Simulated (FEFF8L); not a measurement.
# CeAl₃Au: extended fine structure at the Au L₃ edge

CeAl₃Au, tetragonal, space group I4mm (No. 107), a = 4.318 Å and c = 10.908 Å. The EXAFS of the Au atoms was computed with FEFF from the structure: scattering paths within 5.1 Å, amplitude factor 1. Left: the oscillations, weighted by k². Right: the size of their Fourier transform over k from 3 to 14.5 1/Å. Ticks at the foot mark the neighbours' distances.

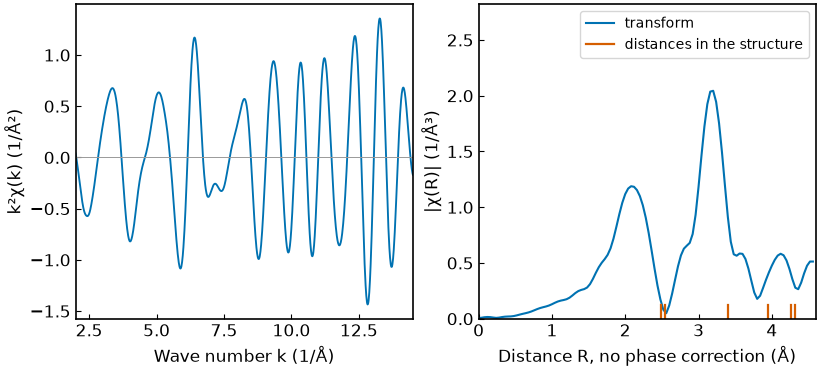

The transform's first clear peak stands at 2.09 Å, 0.44 Å short of the nearest shell (one Al at 2.49 Å and four Al at 2.55 Å): without a phase correction peaks appear at too small a distance. Farther out follow four Ce at 3.40 Å, one Ce at 3.95 Å and four Al at 4.26 Å. The highest peak lies at 3.18 Å. Thermal motion is put in for 20 K by a Debye model, whose Debye temperature of 270 K is assumed. As all pairs share one Debye temperature, stiff bonds come out too soft and soft ones too stiff. The cell is a computed one, so distances may differ a little from measured ones.

The run (FEFF8L, EXAFS paths, CeAl3Au, core hole full) took 0.77 s on 1 thread of Intel Xeon 6975P-C (Granite Rapids), shared host.
